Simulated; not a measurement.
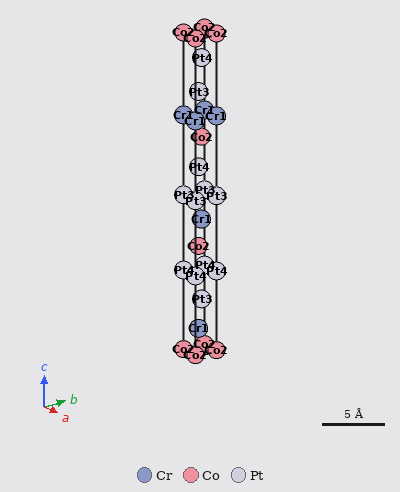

Fig. 1: The structure as given in the input (spheres-only view of the cell 3 times as large as that of the calculation, set on its symmetry axes, seen slightly off an axis; atoms are numbered from 1 in the order of the input).

**Single-point calculation of CrCoPt2 (part 1 of 2)**

System: CrCoPt2 (4 atoms in the cell).
Method: DFT PBE, scalar-relativistic, plane waves, PAW, spin-polarised.

The structure derives from a Materials Project entry. It belongs to a series of runs on one base structure; here: as before, with the keys of group limits set back to the reference's. Figures and captions count atoms from 1; the log counts them from 0 in places.

Log:
```
Warning: basis.ecutwfc = 320 eV is below the records' recommended 420 eV, and the density's cutoff is lower with it unless basis.ecutrho_ratio is high enough to keep the records' density cutoff: compare with a run at a higher cutoff
basis.fft_grid_basis auto: the FFT boxes are laid along the combinations [[1, 0, -1], [0, 1, -1], [0, 0, 1]] of the cell's own vectors, 2.700, 2.700 and 8.839 Å long. The dense box has 16×16×54 points. Along the cell's own vectors, as sized, it would have 54×54×54, 11.39 times as many. Of the 6 symmetry operations that the crystal satisfies within crystal.symmetry.tolerance (time reversal apart; of a slab, those that keep its plane) the dense box along the cell's own vectors carries 6, and the one as laid loses 4 of those. basis.fft_grid_basis: typed keeps the cell's own vectors: state it where this run's energies or levels are differenced outside the engine with another run's, or held beside a run that keeps those vectors.
Engine: dft, x86_64-unknown-linux-gnu
Pseudopotentials: kind: paw
Pseudopotential: Cr, paw, valence charge 14, recommended cutoff 420 eV (normal), Cr.paw
Pseudopotential: Co, paw, valence charge 17, recommended cutoff 420 eV (normal), Co.paw
Pseudopotential: Pt, paw, valence charge 18, recommended cutoff 420 eV (normal), Pt.paw
Functional definition: PBE
  parameter kappa = 0.804
  parameter beta = 0.06672455060314922
  exchange = pbe_x(kappa = kappa, mu = beta*pi^2/3)
  correlation = pbe_c(beta = beta)
Crystal: 4 atoms, lattice volume = 54.932 Å³
Basis set: ecut = 320 eV, 685 PW (Γ), FFT grids on a1−a3, a2−a3, a3, exchange–correlation on 32×32×108 points (8 copies of the dense FFT grid, shifted against one another)
Bands: 42, of which v1, the nominal top of the filled ones, is band 34 counted from 1 (33 counted from 0)
Symmetry: 6 space group operations
Space group: R3m (ITA 160), of the structure as read, at distance tolerance 3.8e-5 Å
Magnetic group: BNS 160.65 (UNI 1295), of the structure as read, at distance tolerance 3.8e-5 Å
k-points: 32 of 216 (time reversal used)
Non-local potential: Cr, projectors of the file, l = 0: 3, l = 1: 2, l = 2: 3, l = 3: 1
Non-local potential: Co, projectors of the file, l = 0: 3, l = 1: 2, l = 2: 3, l = 3: 1
Non-local potential: Pt, projectors of the file, l = 0: 3, l = 1: 2, l = 2: 2, l = 3: 1
PAW form: soft (Blöchl's): semilocal exchange-correlation on the pseudo side does not see the compensation charge
PAW one-centre angular grid: Cr, 590 points (default); XC on 64 Gauss nodes
PAW one-centre angular grid: Co, 590 points (default); XC on 64 Gauss nodes
PAW one-centre angular grid: Pt, 590 points (default); XC on 64 Gauss nodes
Initial density: superposition of atomic densities (chi_scale 0.1, normalization cell)
Starting moments: Σ|m| = 2.28 μB on 3 of 4 sites
Initial wavefunctions: pseudopotential atomic-orbital guess
Functional: x = pbe(κ = 0.804, μ = 0.2195149727645171), c = pbe(β = 0.06672455060314922)
SCF iter   1: F=—  HF=-33558.496417 eV  |F-HF|=—  |Δ(HF+E_count)|=         —  Δρ=2.46e-1 (↑1.12e-1 ↓2.46e-1)  dr2=1.31e2  dr2_m=3.02e0  M=-0.055 μB ∫|m|=0.616 μB  β_m=0.30  ethr=3.10e-3  ⟨swp⟩=5.2  Hψ=8450  notcnv=0
preconditioner: auto → Kerker (q_TF=auto, 2.820 Å⁻¹)  [metal: Δε(μ)=0.021 eV  Ē_g=7.290 eV  σ=0.100 eV  W_gap=0.12  n_scr=18 (ndim 8)  ℏωp=29.6 eV  f_vac=0.000  D(μ)=3.55/eV (n_scr^D=44)]
spin=Collinear: Kerker preconditioning applied to the charge; magnetization (m = ρ↑ − ρ↓) channel mixes plain (no charge-response kernel on spin).
SCF iter   2: F=—  HF=-33553.829301 eV  |F-HF|=—  |Δ(HF+E_count)|=    4.67e0  Δρ=2.10e-1 (↑2.10e-1 ↓2.06e-1)  dr2=9.73e1  dr2_m=2.72e-2  M=0.363 μB ∫|m|=1.759 μB  β_m=0.30  ethr=3.10e-3  ⟨swp⟩=3.0  Hψ=5982  notcnv=0  defer=129
SCF iter   3: F=—  HF=-33552.066050 eV  |F-HF|=—  |Δ(HF+E_count)|=    1.76e0  Δρ=1.43e-1 (↑7.05e-2 ↓1.43e-1)  dr2=4.78e1  dr2_m=7.68e-1  M=0.274 μB ∫|m|=0.819 μB  β_m=0.30  ethr=3.10e-3  ⟨swp⟩=2.3  Hψ=5656  notcnv=0  defer=114
SCF iter   4: F=—  HF=-33549.909986 eV  |F-HF|=—  |Δ(HF+E_count)|=    2.16e0  Δρ=2.57e-2 (↑2.57e-2 ↓2.46e-2)  dr2=7.24e0  dr2_m=1.55e-2  M=0.488 μB ∫|m|=1.396 μB  β_m=0.30  ethr=3.10e-3  ⟨swp⟩=2.4  Hψ=4719  notcnv=0  defer=125
SCF iter   5: F=—  HF=-33549.713424 eV  |F-HF|=—  |Δ(HF+E_count)|=   1.97e-1  Δρ=5.91e-2 (↑3.36e-2 ↓5.91e-2)  dr2=5.82e0  dr2_m=1.21e-1  M=0.489 μB ∫|m|=1.637 μB  β_m=0.30  ethr=3.10e-3  ⟨swp⟩=2.1  Hψ=3344  notcnv=0  defer=116
SCF iter   6: F=—  HF=-33549.817046 eV  |F-HF|=—  |Δ(HF+E_count)|=   1.04e-1  Δρ=7.26e-2 (↑4.03e-2 ↓7.26e-2)  dr2=1.11e1  dr2_m=1.45e-1  M=0.180 μB ∫|m|=1.058 μB  β_m=0.30  ethr=3.10e-3  ⟨swp⟩=2.1  Hψ=3504  notcnv=0  defer=105
SCF iter   7: F=—  HF=-33549.580864 eV  |F-HF|=—  |Δ(HF+E_count)|=   2.36e-1  Δρ=4.25e-2 (↑1.62e-2 ↓4.25e-2)  dr2=2.78e0  dr2_m=1.08e-1  M=0.439 μB ∫|m|=1.605 μB  β_m=0.30  ethr=3.10e-3  ⟨swp⟩=2.0  Hψ=3302  notcnv=0  defer=108
SCF iter   8: F=—  HF=-33549.548359 eV  |F-HF|=—  |Δ(HF+E_count)|=   3.25e-2  Δρ=2.41e-2 (↑8.34e-3 ↓2.41e-2)  dr2=8.53e-1  dr2_m=4.89e-2  M=0.415 μB ∫|m|=1.593 μB  β_m=0.30  ethr=3.10e-3  ⟨swp⟩=1.0  Hψ=2926  notcnv=0  defer=108
SCF iter   9: F=—  HF=-33549.533026 eV  |F-HF|=—  |Δ(HF+E_count)|=   1.53e-2  Δρ=6.57e-3 (↑6.57e-3 ↓2.91e-3)  dr2=4.63e-2  dr2_m=6.27e-3  M=0.353 μB ∫|m|=1.520 μB  β_m=0.30  ethr=1.27e-3  ⟨swp⟩=1.3  Hψ=2628  notcnv=0  defer=108
SCF iter  10: F=—  HF=-33549.533658 eV  |F-HF|=—  |Δ(HF+E_count)|=   6.31e-4  Δρ=4.93e-3 (↑4.93e-3 ↓2.52e-3)  dr2=6.22e-3  dr2_m=6.64e-3  M=0.339 μB ∫|m|=1.555 μB  β_m=0.30  ethr=6.91e-5  ⟨swp⟩=2.0  Hψ=2895  notcnv=0  defer=105
SCF iter  11: F=—  HF=-33549.534601 eV  |F-HF|=—  |Δ(HF+E_count)|=   9.43e-4  Δρ=5.25e-3 (↑5.25e-3 ↓1.27e-3)  dr2=2.34e-2  dr2_m=4.23e-3  M=0.337 μB ∫|m|=1.564 μB  β_m=0.30  ethr=9.28e-6  ⟨swp⟩=1.2  Hψ=2637  notcnv=0  defer=105
SCF iter  12: F=—  HF=-33549.534788 eV  |F-HF|=—  |Δ(HF+E_count)|=   1.87e-4  Δρ=3.84e-3 (↑3.84e-3 ↓3.36e-3)  dr2=5.95e-4  dr2_m=6.46e-3  M=0.346 μB ∫|m|=1.600 μB  β_m=0.30  ethr=9.28e-6  ⟨swp⟩=1.0  Hψ=2583  notcnv=0  defer=105
SCF iter  13: F=—  HF=-33549.535412 eV  |F-HF|=—  |Δ(HF+E_count)|=   6.24e-4  Δρ=3.89e-3 (↑3.33e-3 ↓3.89e-3)  dr2=2.73e-4  dr2_m=6.55e-3  M=0.349 μB ∫|m|=1.627 μB  β_m=0.30  ethr=8.88e-7  ⟨swp⟩=1.2  Hψ=2628  notcnv=0  defer=105
SCF iter  14: F=—  HF=-33549.535995 eV  |F-HF|=—  |Δ(HF+E_count)|=   5.83e-4  Δρ=3.52e-3 (↑3.52e-3 ↓2.82e-3)  dr2=3.41e-4  dr2_m=5.04e-3  M=0.349 μB ∫|m|=1.643 μB  β_m=0.30  ethr=4.08e-7  ⟨swp⟩=2.0  Hψ=3705  notcnv=0  defer=105
SCF iter  15: F=—  HF=-33549.536471 eV  |F-HF|=—  |Δ(HF+E_count)|=   4.76e-4  Δρ=4.00e-3 (↑2.83e-3 ↓4.00e-3)  dr2=1.41e-3  dr2_m=5.86e-3  M=0.354 μB ∫|m|=1.672 μB  β_m=0.30  ethr=4.08e-7  ⟨swp⟩=1.5  Hψ=2835  notcnv=0  defer=105
SCF iter  16: F=—  HF=-33549.536933 eV  |F-HF|=—  |Δ(HF+E_count)|=   4.62e-4  Δρ=3.69e-3 (↑2.77e-3 ↓3.69e-3)  dr2=9.51e-4  dr2_m=5.25e-3  M=0.357 μB ∫|m|=1.692 μB  β_m=1.00  ethr=4.08e-7  ⟨swp⟩=1.5  Hψ=2792  notcnv=0  defer=105
SCF iter  17: F=—  HF=-33549.537054 eV  |F-HF|=—  |Δ(HF+E_count)|=   1.22e-4  Δρ=1.69e-3 (↑1.69e-3 ↓3.87e-4)  dr2=1.88e-3  dr2_m=4.53e-4  M=0.351 μB ∫|m|=1.718 μB  β_m=0.30  ethr=4.08e-7  ⟨swp⟩=2.0  Hψ=4612  notcnv=0  defer=105
Mixer restart at iter 17: flushing history
spin-set hold released at iteration 17 (site moments' squared step at or under half its running peak, from the soft ceiling on): the magnetisation degrees of freedom join the quasi-Newton model from the next iteration; the mixer history was flushed
SCF iter  18: F=—  HF=-33549.537873 eV  |F-HF|=—  |Δ(HF+E_count)|=   8.18e-4  Δρ=4.27e-3 (↑2.55e-4 ↓4.27e-3)  dr2=1.35e-2  dr2_m=2.48e-3  M=0.361 μB ∫|m|=1.756 μB  β_m=0.58  ethr=4.08e-7  ⟨swp⟩=2.0  Hψ=4604  notcnv=0  defer=105  recentre
SCF iter  19: F=—  HF=-33549.538361 eV  |F-HF|=—  |Δ(HF+E_count)|=   4.88e-4  Δρ=3.12e-3 (↑3.12e-3 ↓1.35e-4)  dr2=6.72e-3  dr2_m=1.27e-3  M=0.357 μB ∫|m|=1.755 μB  β_m=0.30  ethr=4.08e-7  ⟨swp⟩=2.0  Hψ=4594  notcnv=0  defer=105
SCF iter  20: F=—  HF=-33549.538946 eV  |F-HF|=—  |Δ(HF+E_count)|=   5.85e-4  Δρ=3.84e-3 (↑1.30e-3 ↓3.84e-3)  dr2=5.93e-3  dr2_m=3.29e-3  M=0.371 μB ∫|m|=1.810 μB  β_m=0.13  ethr=4.08e-7  ⟨swp⟩=2.0  Hψ=4604  notcnv=0  defer=105
SCF iter  21: F=—  HF=-33549.539122 eV  |F-HF|=—  |Δ(HF+E_count)|=   1.76e-4  Δρ=2.55e-3 (↑1.07e-3 ↓2.55e-3)  dr2=2.19e-3  dr2_m=1.60e-3  M=0.372 μB ∫|m|=1.828 μB  β_m=0.15  ethr=4.08e-7  ⟨swp⟩=2.0  Hψ=3913  notcnv=0  defer=105
SCF iter  22: F=—  HF=-33549.539881 eV  |F-HF|=—  |Δ(HF+E_count)|=   7.59e-4  Δρ=8.28e-4 (↑7.91e-4 ↓8.28e-4)  dr2=2.18e-5  dr2_m=3.14e-4  M=0.387 μB ∫|m|=1.894 μB  β_m=0.19  ethr=4.08e-7  ⟨swp⟩=2.0  Hψ=4625  notcnv=0  defer=105
SCF iter  23: F=—  HF=-33549.541525 eV  |F-HF|=—  |Δ(HF+E_count)|=   1.64e-3  Δρ=5.93e-4 (↑4.49e-4 ↓5.93e-4)  dr2=3.74e-5  dr2_m=1.22e-4  M=0.425 μB ∫|m|=2.046 μB  β_m=0.70  ethr=3.26e-8  ⟨swp⟩=3.0  Hψ=5701  notcnv=0  defer=105
SCF iter  24: F=—  HF=-33549.542339 eV  |F-HF|=—  |Δ(HF+E_count)|=   8.14e-4  Δρ=5.79e-4 (↑5.79e-4 ↓4.68e-4)  dr2=1.05e-4  dr2_m=1.29e-4  M=0.484 μB ∫|m|=2.224 μB  β_m=0.85  ethr=3.26e-8  ⟨swp⟩=3.1  Hψ=5816  notcnv=0  defer=105
SCF iter  25: F=—  HF=-33549.542425 eV  |F-HF|=—  |Δ(HF+E_count)|=   8.57e-5  Δρ=7.32e-4 (↑7.32e-4 ↓2.79e-4)  dr2=3.12e-4  dr2_m=1.09e-4  M=0.503 μB ∫|m|=2.188 μB  β_m=0.93  ethr=3.26e-8  ⟨swp⟩=2.3  Hψ=4750  notcnv=0  defer=105
SCF iter  26: F=—  HF=-33549.542434 eV  |F-HF|=—  |Δ(HF+E_count)|=   8.60e-6  Δρ=6.72e-4 (↑6.72e-4 ↓3.24e-4)  dr2=2.79e-4  dr2_m=1.03e-4  M=0.550 μB ∫|m|=2.281 μB  β_m=0.96  ethr=3.26e-8  ⟨swp⟩=3.0  Hψ=5511  notcnv=0  defer=105
SCF iter  27: F=—  HF=-33549.542574 eV  |F-HF|=—  |Δ(HF+E_count)|=   1.41e-4  Δρ=3.53e-4 (↑3.53e-4 ↓2.48e-4)  dr2=7.03e-5  dr2_m=2.92e-5  M=0.578 μB ∫|m|=2.215 μB  β_m=0.94  ethr=3.26e-8  ⟨swp⟩=2.7  Hψ=4968  notcnv=0  defer=105
SCF iter  28: F=—  HF=-33549.542595 eV  |F-HF|=—  |Δ(HF+E_count)|=   2.01e-5  Δρ=1.89e-4 (↑1.89e-4 ↓1.89e-4)  dr2=1.15e-4  dr2_m=3.56e-6  M=0.602 μB ∫|m|=2.223 μB  β_m=0.92  ethr=3.26e-8  ⟨swp⟩=2.0  Hψ=4650  notcnv=0  defer=105
SCF iter  29: F=—  HF=-33549.542602 eV  |F-HF|=—  |Δ(HF+E_count)|=   7.93e-6  Δρ=1.96e-4 (↑1.91e-4 ↓1.96e-4)  dr2=1.11e-4  dr2_m=7.00e-6  M=0.614 μB ∫|m|=2.225 μB  β_m=0.73  ethr=3.26e-8  ⟨swp⟩=2.0  Hψ=3675  notcnv=0  defer=105
SCF iter  30: F=—  HF=-33549.542601 eV  |F-HF|=—  |Δ(HF+E_count)|=   1.05e-6  Δρ=3.10e-5 (↑3.10e-5 ↓3.09e-5)  dr2=1.08e-6  dr2_m=3.61e-7  M=0.628 μB ∫|m|=2.229 μB  β_m=0.87  ethr=3.26e-8  ⟨swp⟩=2.0  Hψ=3971  notcnv=0  defer=105
SCF iter  31: F=—  HF=-33549.542603 eV  |F-HF|=—  |Δ(HF+E_count)|=   1.43e-6  Δρ=8.73e-5 (↑4.12e-5 ↓8.73e-5)  dr2=1.23e-5  dr2_m=3.34e-7  M=0.629 μB ∫|m|=2.227 μB  β_m=0.87  ethr=1.62e-9  ⟨swp⟩=2.0  Hψ=4634  notcnv=0  defer=105
SCF iter  32: F=—  HF=-33549.542603 eV  |F-HF|=—  |Δ(HF+E_count)|=   2.26e-7  Δρ=2.14e-5 (↑1.44e-5 ↓2.14e-5)  dr2=1.94e-7  dr2_m=1.07e-7  M=0.629 μB ∫|m|=2.226 μB  β_m=0.85  ethr=1.62e-9  ⟨swp⟩=1.5  Hψ=2871  notcnv=0  defer=105
SCF iter  33: F=—  HF=-33549.542603 eV  |F-HF|=—  |Δ(HF+E_count)|=   1.31e-7  Δρ=2.63e-5 (↑1.22e-5 ↓2.63e-5)  dr2=1.20e-6  dr2_m=2.81e-8  M=0.631 μB ∫|m|=2.225 μB  β_m=0.65  ethr=2.90e-10  ⟨swp⟩=2.0  Hψ=4636  notcnv=0  defer=105  recentre
SCF iter  34: F=-33549.542603 eV  HF=-33549.542603 eV  |F-HF|=3.24e-8  |Δ(HF+E_count)|=   2.39e-8  Δρ=4.24e-6 (↑1.74e-6 ↓4.24e-6)  dr2=3.43e-8  dr2_m=1.83e-9  M=0.631 μB ∫|m|=2.225 μB  ethr=1.49e-10  ⟨swp⟩=7.3  Hψ=9531  notcnv=0
SCF 1 converged in 34 iterations: F = -33549.542603 eV  dr2 = 3.43e-8
  greatest PAW one-centre occupation: 1.001 electrons in one spin orbital (limit 2), on the Co atom at site 1 (counted from 0), in its partial waves of l = 1
```

Time and hardware: the PBE single point behind this (4 atoms in its input) needed 11 s of wall time on one thread (processor not recorded). Command: `dft run input.yaml --threads 1 --pin off --max-ram 1331MiB --backend cpu --events-out ev --progress --plain --runs-dir out`. The program was a development build.
